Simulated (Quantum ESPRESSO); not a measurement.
# Energy-loss spectra of CaSe at finite momentum

What would EELS show for CaSe at finite q? The cell comes from an older database entry, whose edges can differ from later determinations, mostly by under a per cent.

Calculated with Quantum ESPRESSO 7.5; DFT, PBE, plane waves with norm-conserving potentials (PseudoDojo), scalar-relativistic, Liouville-Lanczos linear response at finite momentum transfer.

The database entry behind the starting cell differs from later determinations by our own check (0.1 to 0.3 % short, probably kX units), so it need not match the best structure at ambient conditions.

## Step 1: Set-up

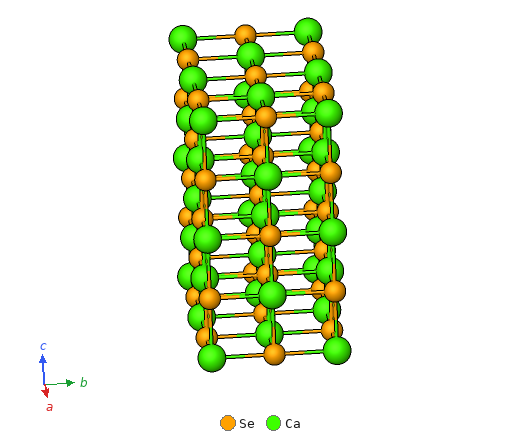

The starting structure, seen slightly off an axis (selenium orange, calcium green). 2×1×2 cells are drawn. This picture shows the conventional cell, with its axes. Some periodic images of atoms are drawn too.

As a file:

```cif
data_structure
_symmetry_space_group_name_H-M 'P 1'
_symmetry_Int_Tables_number 1
_cell_length_a 4.1804
_cell_length_b 4.1804
_cell_length_c 4.1804
_cell_angle_alpha 60.000
_cell_angle_beta 60.000
_cell_angle_gamma 60.000
_cell_volume 51.66
loop_
_atom_site_label
_atom_site_type_symbol
_atom_site_fract_x
_atom_site_fract_y
_atom_site_fract_z
_atom_site_occupancy
Se1 Se 0.50000 0.50000 0.50000 1
Ca2 Ca 0.00000 0.00000 0.00000 1
```

## Step 2: Ground state

First the ground state: is it a metal or has it a gap?

This step: DFT, PBE, plane waves with norm-conserving potentials (PseudoDojo), scalar-relativistic, ground state (Quantum ESPRESSO 7.5).

Input file scf.in:

```
&control
  calculation = 'scf'
  prefix = 'x'
  outdir = './tmp'
  pseudo_dir = './'
  verbosity = 'high'
/
&system
  ibrav = 0
  nat = 2
  ntyp = 2
  ecutwfc = 70
  occupations = 'smearing'
  smearing = 'fd'
  degauss = 0.003675
  nbnd = 17
/
&electrons
  conv_thr = 1e-09
  electron_maxstep = 100
/
ATOMIC_SPECIES
  Se 1.0 Se.upf
  Ca 1.0 Ca.upf
CELL_PARAMETERS angstrom
  0.000000000000 2.956000000000 2.956000000000
  2.956000000000 0.000000000000 2.956000000000
  2.956000000000 2.956000000000 0.000000000000
ATOMIC_POSITIONS crystal
  Se 0.500000000000 0.500000000000 0.500000000000
  Ca 0.000000000000 0.000000000000 0.000000000000
K_POINTS automatic
  7 7 7 0 0 0
```

The run is started by

```sh
$ mpirun -n 4 pw.x -nk 4 -in scf.in
```

What it wrote:

```text
for quantum simulation of materials; please cite

     using ibrav=0 with symmetry is DISCOURAGED, use correct ibrav instead

     G-vector sticks info
     --------------------
     sticks:   dense  smooth     PW     G-vecs:    dense   smooth      PW
     Sum        1201    1201    361                27581    27581    4381

     Using Slab Decomposition

     bravais-lattice index     =            0
     lattice parameter (alat)  =       7.8998  a.u.
[...]
hartree contribution      =      90.74058223 Ry
     xc contribution           =     -63.23926766 Ry
     ewald contribution        =    -177.31065453 Ry

     convergence has been achieved in   8 iterations

     XML data file, charge density, pseudopotentials, collected wavefunctions

                                        0.00s GPU  (     295 calls)

=------------------------------------------------------------------------------=
   JOB DONE.
=------------------------------------------------------------------------------=
[key lines of the parts left out:]
!    total energy              =    -320.18918402 Ry
the Fermi energy is     8.3799 ev
```

It took 5.8 s on 4 MPI ranks of Arm Neoverse V2, shared host; peak memory 0.07 GiB; 23 s of CPU time.

Read-outs, printed or worked out from the files:

* total energy: -320.2 Ry
* gap on the k-mesh: 2.092 eV
* direct gap on the mesh: 3.001 eV

There is a gap, 2.09 eV on this mesh (points off the mesh can give less).

## Step 3: Ground state with the final occupations

With the gap or the metal settled, the ground state is repeated with the fitting occupations, and the later steps take its density.

Changes to scf.in since step 2:

```diff
@@ -12,6 +12,3 @@
   ecutwfc = 70
-  occupations = 'smearing'
-  smearing = 'fd'
-  degauss = 0.003675
-  nbnd = 17
+  occupations = 'fixed'
 /
```

The run is started by

```sh
$ mpirun -n 4 pw.x -nk 4 -in scf.in
```

What it wrote:

```text
[banner, memory and clock lines left out]

     using ibrav=0 with symmetry is DISCOURAGED, use correct ibrav instead

     G-vector sticks info

     bravais-lattice index     =            0
     lattice parameter (alat)  =       7.8998  a.u.
     unit-cell volume          =     348.6100 (a.u.)^3
     number of atoms/cell      =            2
     number of atomic types    =            2
     number of electrons       =        26.00
     number of Kohn-Sham states=           13
[...]
!    total energy              =    -320.18918402 Ry
     estimated scf accuracy    <          9.7E-10 Ry

     The total energy is the sum of the following terms:
     one-electron contribution =    -170.37953973 Ry
     hartree contribution      =      90.74022200 Ry
     xc contribution           =     -63.23921176 Ry
     ewald contribution        =    -177.31065453 Ry

     convergence has been achieved in   7 iterations

     XML data file, charge density, pseudopotentials, collected wavefunctions

                                        0.00s GPU  (     200 calls)
```

Elapsed: 4.2 s, on 4 MPI ranks; peak memory 0.07 GiB.

## Step 4: Loss function, TDDFT

At finite momentum transfer the loss function −Im 1/ε shows plasmons and single-particle transitions.

This step: DFT, PBE, plane waves with norm-conserving potentials (PseudoDojo), scalar-relativistic, Liouville-Lanczos linear response at finite momentum transfer (Quantum ESPRESSO 7.5).

Input file eels.in:

```
&lr_input
  prefix = 'x'
  outdir = './tmp'
  restart = .false.
/
&lr_control
  calculator = 'lanczos'
  itermax = 300
  q1 = 0.1996
  q2 = 0.0
  q3 = 0.0
  approximation = 'TDDFT'
  pseudo_hermitian = .true.
/
```

Input file spectrum.in:

```
&lr_input
  prefix = 'x'
  outdir = './tmp'
  eels = .true.
  itermax0 = 300
  itermax = 20000
  extrapolation = 'osc'
  epsil = 0.02205
  units = 1
  start = 0.0
  end = 40
  increment = 0.08
/
```

The run is started by

```sh
$ mpirun -n 4 turbo_eels.x -nk 4 -in eels.in
$ turbo_spectrum.x -in spectrum.in
```

What it wrote:

```text
[banner, memory and clock lines left out]

     IMPORTANT: XC functional enforced from input :
     Exchange-correlation= PBE
                           (   1   4   3   4   0   0   0)
     Any further DFT definition will be discarded

     G-vector sticks info

     I. Timrov, N. Vast, R. Gebauer, and S. Baroni,
     Electron energy loss and inelastic x-ray scattering cross sections
     from time-dependent density-functional perturbation theory
     Phys. Rev. B 88, 064301 (2013); ibid. 91, 139901 (2015).

     I. Timrov, N. Vast, R. Gebauer, and S. Baroni,
     to time-dependent density-functional perturbation theory
     Comp. Phys. Commun. 196, 460 (2015).

     O. Motornyi, N. Vast, I. Timrov, O. Baseggio, S. Baroni, and A. Dal Corso
     Electron energy loss spectroscopy of bulk gold with ultrasoft
     pseudopotentials and the Liouville-Lanczos method
     Phys. Rev. B  102, 035156 (2020).

     Using the TDDFT approximation

     Transferred momentum: q = (   0.19960   0.00000   0.00000  ) in units 2*pi/a

     G-vector sticks info

     bravais-lattice index     =            0
     lattice parameter (alat)  =       7.8998  a.u.
     unit-cell volume          =     348.6100 (a.u.)^3
     number of atoms/cell      =            2
     number of atomic types    =            2
     number of electrons       =        26.00
     number of Kohn-Sham states=           13
     kinetic-energy cutoff     =      70.0000  Ry
     charge density cutoff     =     280.0000  Ry
     Exchange-correlation= PBE
                           (   1   4   3   4   0   0   0)

     celldm(1)=   7.899840  celldm(2)=   0.000000  celldm(3)=   0.000000
     celldm(4)=   0.000000  celldm(5)=   0.000000  celldm(6)=   0.000000

     crystal axes: (cart. coord. in units of alat)
               a(1) = (   0.000000   0.707107   0.707107 )
               a(2) = (   0.707107   0.000000   0.707107 )
               a(3) = (   0.707107   0.707107   0.000000 )

     reciprocal axes: (cart. coord. in units 2 pi/alat)
               b(1) = ( -0.707107  0.707107  0.707107 )
               b(2) = (  0.707107 -0.707107  0.707107 )
               b(3) = (  0.707107  0.707107 -0.707107 )

     ./Se.upf
     Pseudo is Norm-conserving + core correction, Zval = 16.0
     Generated using ONCVPSP code by D. R. Hamann
     Using radial grid of 1214 points,  6 beta functions with:
                l(1) =   0
                l(2) =   0
                l(3) =   1
                l(4) =   1
                l(5) =   2
                l(6) =   2

     ./Ca.upf
     Pseudo is Norm-conserving + core correction, Zval = 10.0
     Generated using ONCVPSP code by D. R. Hamann
     Using radial grid of 1766 points,  6 beta functions with:
                l(1) =   0
                l(2) =   0
                l(3) =   1
                l(4) =   1
                l(5) =   2
                l(6) =   2

     atomic species   valence    mass     pseudopotential
     Se               16.00     1.00000     Se( 1.00)
     Ca               10.00     1.00000     Ca( 1.00)

     48 Sym. Ops., with inversion, found

   Cartesian axes

     site n.     atom                  positions (alat units)
         1        Se     tau(   1) = (   0.7071068   0.7071068   0.7071068  )
         2        Ca     tau(   2) = (   0.0000000   0.0000000   0.0000000  )

     number of k points=   140

     Number of k-points >= 100: set verbosity='high' to print them.

     Dense  grid:    27581 G-vectors     FFT dimensions: (  45,  45,  45)

     The potential is recalculated from file :

     Starting wfcs are   14 atomic wfcs

     Band Structure Calculation
     Davidson diagonalization with overlap

     ethr =  1.00E-11,  avg # of iterations = 18.4

     End of band structure calculation

     Number of k-points >= 100: set verbosity='high' to print the bands.

     highest occupied level (ev):     7.4142

     XML data file, pseudopotentials, collected wavefunctions

     bravais-lattice index     =            0
     lattice parameter (a_0)   =       7.8998  a.u.
     unit-cell volume          =     348.6100 (a.u.)^3
     number of atoms/cell      =            2
     number of atomic types    =            2
     kinetic-energy cut-off    =      70.0000  Ry
     charge density cut-off    =     280.0000  Ry
     Exchange-correlation= PBE
                           (   1   4   3   4   0   0   0)

     celldm(1)=    7.89984  celldm(2)=    0.00000  celldm(3)=    0.00000
     celldm(4)=    0.00000  celldm(5)=    0.00000  celldm(6)=    0.00000

     crystal axes: (cart. coord. in units of a_0)
               a(1) = (  0.0000  0.7071  0.7071 )
               a(2) = (  0.7071  0.0000  0.7071 )
               a(3) = (  0.7071  0.7071  0.0000 )

     reciprocal axes: (cart. coord. in units 2 pi/a_0)
               b(1) = ( -0.7071  0.7071  0.7071 )
               b(2) = (  0.7071 -0.7071  0.7071 )
               b(3) = (  0.7071  0.7071 -0.7071 )

     Atoms inside the unit cell:

   Cartesian axes

     site n.  atom      mass           positions (a_0 units)
        1     Se      1.0000   tau( 1) = (    0.70711    0.70711    0.70711  )
        2     Ca      1.0000   tau( 2) = (    0.00000    0.00000    0.00000  )

      8 Sym.Ops. (no q -> -q+G )

                                    s                        frac. trans.

      isym =  1     identity

 cryst.   s( 1) = (     1          0          0      )
                  (     0          1          0      )
                  (     0          0          1      )

 cart.    s( 1) = (  1.0000000 -0.0000000  0.0000000 )
                  ( -0.0000000  1.0000000  0.0000000 )
                  ( -0.0000000  0.0000000  1.0000000 )

 cryst.   s( 2) = (    -1          0          0      )
                  (    -1          0          1      )
                  (    -1          1          0      )

 cart.    s( 2) = (  1.0000000  0.0000000 -0.0000000 )
                  ( -0.0000000 -1.0000000 -0.0000000 )
                  ( -0.0000000 -0.0000000 -1.0000000 )

 cryst.   s( 3) = (     0         -1          1      )
                  (     0          0          1      )
                  (    -1          0          1      )

 cart.    s( 3) = (  1.0000000 -0.0000000 -0.0000000 )
                  ( -0.0000000 -0.0000000  1.0000000 )
                  ( -0.0000000 -1.0000000  0.0000000 )

 cryst.   s( 4) = (     0          1         -1      )
                  (    -1          1          0      )
                  (     0          1          0      )

 cart.    s( 4) = (  1.0000000  0.0000000  0.0000000 )
                  ( -0.0000000  0.0000000 -1.0000000 )
                  ( -0.0000000  1.0000000 -0.0000000 )

 cryst.   s( 5) = (     0         -1          1      )
[...]
cart.    s( 5) = (  1.0000000 -0.0000000 -0.0000000 )
[...]
cryst.   s( 6) = (     0          1         -1      )
[...]
cart.    s( 6) = (  1.0000000  0.0000000  0.0000000 )
[...]
cryst.   s( 7) = (    -1          0          0      )
                  (    -1          1          0      )
                  (    -1          0          1      )

 cart.    s( 7) = (  1.0000000 -0.0000000  0.0000000 )
                  ( -0.0000000 -0.0000000 -1.0000000 )
                  ( -0.0000000 -1.0000000 -0.0000000 )

 cryst.   s( 8) = (     1          0          0      )
                  (     0          0          1      )
                  (     0          1          0      )

 cart.    s( 8) = (  1.0000000  0.0000000 -0.0000000 )
                  ( -0.0000000  0.0000000  1.0000000 )
                  ( -0.0000000  1.0000000  0.0000000 )

     G cutoff =  442.6239  (  27581 G-vectors)     FFT grid: ( 45, 45, 45)
     number of k points=   140
                       cart. coord. in units 2pi/a_0
        k(    1) = (   0.0000000   0.0000000   0.0000000), wk =   0.0058309
        k(    2) = (   0.1996000   0.0000000   0.0000000), wk =   0.0000000
        k(    3) = (   0.1010153   0.1010153  -0.1010153), wk =   0.0233236
        k(    4) = (   0.3006153   0.1010153  -0.1010153), wk =   0.0000000
        k(    5) = (   0.2020305   0.2020305  -0.2020305), wk =   0.0233236
        k(    6) = (   0.4016305   0.2020305  -0.2020305), wk =   0.0000000
        k(    7) = (   0.3030458   0.3030458  -0.3030458), wk =   0.0233236
        k(    8) = (   0.5026458   0.3030458  -0.3030458), wk =   0.0000000
        k(    9) = (   0.2020305  -0.0000000   0.0000000), wk =   0.0058309
        k(   10) = (   0.4016305  -0.0000000   0.0000000), wk =   0.0000000
        k(   11) = (   0.3030458   0.1010153  -0.1010153), wk =   0.0233236
        k(   12) = (   0.5026458   0.1010153  -0.1010153), wk =   0.0000000
        k(   13) = (   0.4040610   0.2020305  -0.2020305), wk =   0.0233236
        k(   14) = (   0.6036610   0.2020305  -0.2020305), wk =   0.0000000
        k(   15) = (  -0.2020305  -0.4040610   0.4040610), wk =   0.0233236
        k(   16) = (  -0.0024305  -0.4040610   0.4040610), wk =   0.0000000
[...]
k(  133) = (   0.6060915   0.4040610   0.0000000), wk =   0.0233236
        k(  134) = (   0.8056915   0.4040610   0.0000000), wk =   0.0000000
        k(  135) = (  -0.6060915   0.4040610   0.0000000), wk =   0.0233236
        k(  136) = (  -0.4064915   0.4040610   0.0000000), wk =   0.0000000
        k(  137) = (  -0.4040610   0.6060915  -0.0000000), wk =   0.0233236
        k(  138) = (  -0.2044610   0.6060915  -0.0000000), wk =   0.0000000
        k(  139) = (   0.4040610   0.6060915   0.0000000), wk =   0.0233236
        k(  140) = (   0.6036610   0.6060915   0.0000000), wk =   0.0000000

     ./Se.upf
     Pseudo is Norm-conserving + core correction, Zval = 16.0
     Generated using ONCVPSP code by D. R. Hamann
     Using radial grid of 1214 points,  6 beta functions with:
                l(1) =   0
                l(2) =   0
                l(3) =   1
                l(4) =   1
                l(5) =   2
                l(6) =   2

     ./Ca.upf
     Pseudo is Norm-conserving + core correction, Zval = 10.0
     Generated using ONCVPSP code by D. R. Hamann
     Using radial grid of 1766 points,  6 beta functions with:
                l(1) =   0
                l(2) =   0
                l(3) =   1
                l(4) =   1
                l(5) =   2
                l(6) =   2

     LANCZOS LINEAR-RESPONSE SPECTRUM CALCULATION

     Using the pseudo-Hermitian Lanczos algorithm

     Number of Lanczos iterations =    300

     Lanczos iteration:      1
     alpha(00000001)=  0.000000
     beta (00000001)=  0.794211
     gamma(00000001)=  0.794211
     z1=       1  0.000000000000000E+00  0.000000000000000E+00

     Lanczos iteration:      2
     alpha(00000002)=  0.000000
     beta (00000002)= 22.162407
     gamma(00000002)= 22.162407
     z1=       1  0.358359593687922E-01  0.630373683194342E-17

     Lanczos iteration:      3
     alpha(00000003)=  0.000000
     beta (00000003)= 29.335383
     gamma(00000003)= 29.335383
     z1=       1  0.000000000000000E+00  0.000000000000000E+00

     Lanczos iteration:      4
     alpha(00000004)=  0.000000
     beta (00000004)= 34.007202
     gamma(00000004)= 34.007202
     z1=       1 -0.309129101112200E-01 -0.941103613596069E-15

     Lanczos iteration:      5
     alpha(00000005)=  0.000000
     beta (00000005)= 38.012908
     gamma(00000005)= 38.012908
     z1=       1  0.000000000000000E+00  0.000000000000000E+00

     Lanczos iteration:      6
     alpha(00000006)=  0.000000
     beta (00000006)= 37.088532
     gamma(00000006)= 37.088532
     z1=       1  0.316833685210607E-01  0.177552131676114E-14

     Lanczos iteration:      7
     alpha(00000007)=  0.000000
     beta (00000007)= 39.915204
     gamma(00000007)= 39.915204
     z1=       1  0.000000000000000E+00  0.000000000000000E+00

     Lanczos iteration:      8
     alpha(00000008)=  0.000000
     beta (00000008)= 35.796691
     gamma(00000008)= 35.796691
     z1=       1 -0.353286317937670E-01 -0.255914408210058E-14

     Lanczos iteration:      9
     alpha(00000009)=  0.000000
     beta (00000009)= 37.305550
     gamma(00000009)= 37.305550
     z1=       1  0.000000000000000E+00  0.000000000000000E+00

     Lanczos iteration:     10
     alpha(00000010)=  0.000000
     beta (00000010)= 33.706496
     gamma(00000010)= 33.706496
     z1=       1  0.391008905840529E-01  0.312667051410052E-14

[... 280 further cycles ...]
     Lanczos iteration:    291
     alpha(00000291)=  0.000000
     beta (00000291)= 36.187486
     gamma(00000291)= 36.187486
     z1=       1  0.000000000000000E+00  0.000000000000000E+00

     Lanczos iteration:    292
     alpha(00000292)=  0.000000
     beta (00000292)= 36.579399
     gamma(00000292)= 36.579399
     z1=       1 -0.549585102188506E-02  0.318317758559182E-14

     Lanczos iteration:    293
     alpha(00000293)=  0.000000
     beta (00000293)= 36.454567
     gamma(00000293)= 36.454567
     z1=       1  0.000000000000000E+00  0.000000000000000E+00

     Lanczos iteration:    294
     alpha(00000294)=  0.000000
     beta (00000294)= 36.556453
     gamma(00000294)= 36.556453
     z1=       1  0.548053357765224E-02 -0.388203625004121E-14

     Lanczos iteration:    295
     alpha(00000295)=  0.000000
     beta (00000295)= 36.243087
     gamma(00000295)= 36.243087
     z1=       1  0.000000000000000E+00  0.000000000000000E+00

     Lanczos iteration:    296
     alpha(00000296)=  0.000000
     beta (00000296)= 36.705631
     gamma(00000296)= 36.705631
     z1=       1 -0.541147096923244E-02  0.460404024428099E-14

     Lanczos iteration:    297
     alpha(00000297)=  0.000000
     beta (00000297)= 36.360724
     gamma(00000297)= 36.360724
     z1=       1  0.000000000000000E+00  0.000000000000000E+00

     Lanczos iteration:    298
     alpha(00000298)=  0.000000
     beta (00000298)= 36.708904
     gamma(00000298)= 36.708904
     z1=       1  0.536014376708438E-02 -0.533960458366809E-14

     Lanczos iteration:    299
     alpha(00000299)=  0.000000
     beta (00000299)= 36.222067
     gamma(00000299)= 36.222067
     z1=       1  0.000000000000000E+00  0.000000000000000E+00

     Lanczos iteration:    300
     alpha(00000300)=  0.000000
     beta (00000300)= 36.619609
     gamma(00000300)= 36.619609
     z1=       1 -0.530195418373121E-02  0.613381365579956E-14
     End of Lanczos iterations

     Finished linear response calculation...

                                        0.00s GPU  (     150 calls)
                                        0.00s GPU  (    2700 calls)

     US routines

     EELS routines
                                        0.00s GPU  (     150 calls)
```

Run time: 3.7 min. Hardware: 4 MPI ranks; peak memory 0.21 GiB; 15 min of CPU time.

Read-outs, printed or worked out from the files:

* f-sum rule violated by: 61.68 %
* centre of weight of the strongest loss peak in the window: 15.36 eV

[end of part 1 of 2]

[Machine, clock, banner and «Message from routine» lines are left out of the logs.]

[Logs are printed without paths, hosts, clocks, repeated set-up lines and the standing remarks that a program may print on its own settings, such as how far it seeks lower states.]

[Hosts, paths, dates, database ids (printed as entryN), source tags and the programs' standing remarks are cut or masked in the printed files.]
